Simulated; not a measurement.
# Ca(111): what the surface adds to the bands

A slab of Ca (space group Fm3̄m) with (111) faces, 6 atomic planes thick (a = 3.952 Å in the plane). Left: states weighed by their share in the top layers of the slab and the vacuum above. Right: by their share in a slice in the middle. Calculated with the PBE functional (a plane-wave cutoff of 420 eV and 12 × 12 × 1 k-points). Zero is the Fermi level.

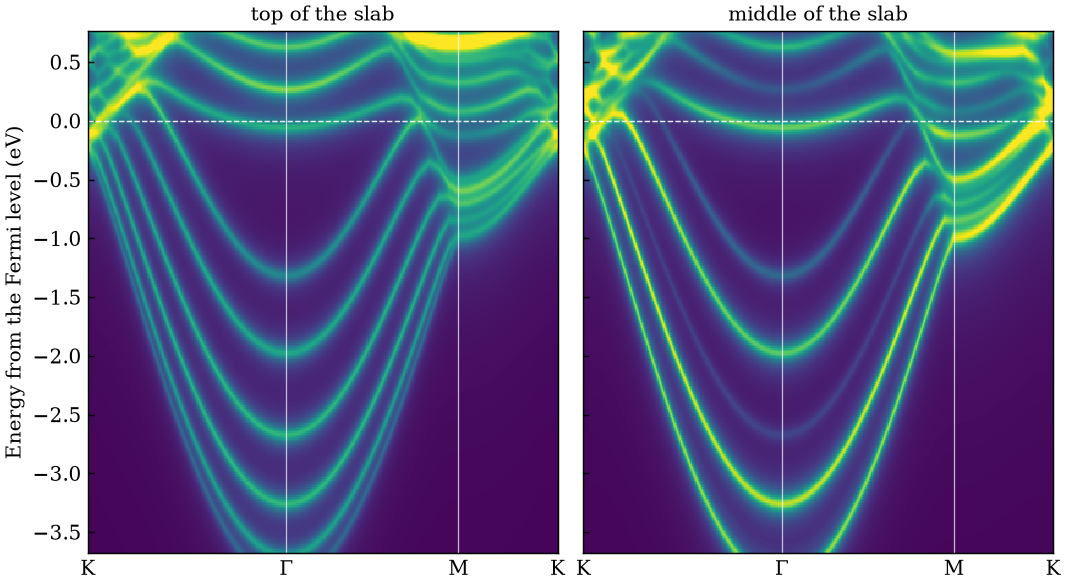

Some levels have almost nothing in the middle of the slab. At the labelled points these stand out:

| point | energy (eV) | weight in the two outer regions (%) | weight in the middle region (%) |
| --- | --- | --- | --- |
| M | 0.67 | 91 | 0 |
| M | 0.67 | 86 | 0 |
| Γ | 0.27 | 63 | 2 |

That is how surface states and resonances show up in a slab. For comparison, half of all levels shown have more than 37 % of their weight in the outer regions and more than 6 % in the middle one. In a film of 6 planes other surface states can reach the middle too and so miss this list.

For this picture levels are drawn 100 meV wide (full width at half height), and joined by number between the computed points, so a crossing can look like a narrow gap; bright means much weight. Each panel has its own colour scale. Spin–orbit coupling is left out.

Measured cost: 31 s on 2 threads of Arm Neoverse V1, shared host (SCF, states at listed k-points, fields at the nuclei and DOS, PBE, Ca, 6 atoms, k-mesh 12×12×1, cutoff 420 eV).
